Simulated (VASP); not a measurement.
# ZrC: density of states

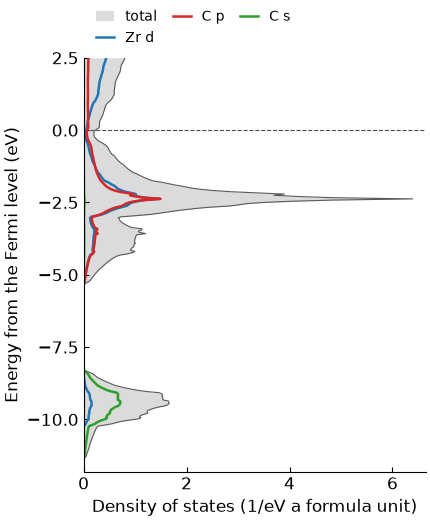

ZrC, cubic, space group Fm3̄m (No. 225); a = 4.675 Å. A PBE-D3(BJ) calculation by VASP (14 × 14 × 14 k-points). The cell was relaxed with PBE-D3(BJ). Zero is the Fermi level.

The density of states at the Fermi level is 0.23 per eV and formula unit. The Fermi level lies in a dip, since the 2 eV below it average 0.76. By $\gamma = \pi^2 k_B^2 N(E_F)/3$ this means an electronic heat capacity of 0.54 mJ/(mol K²) times the temperature, before electron–phonon coupling raises it. From about −5.3 eV up to zero the filled states follow one another without a break and hold 6 electrons a formula unit. The next group, from −11.3 to −8.3 eV, holds 2 electrons: mainly C s (about 40 %). The run's other 8 electrons a formula unit lie deeper. The curves by orbital and the shares of the total count only what lies inside spheres round the atoms; the rest lies between them.

Measured cost: 24 s on 1 MPI rank of Intel Xeon 6975P-C (Granite Rapids), shared host (VASP, SCF and DOS, PBE+D3(BJ), ZrC, 2 atoms, k-mesh 14×14×14, cutoff 520 eV).
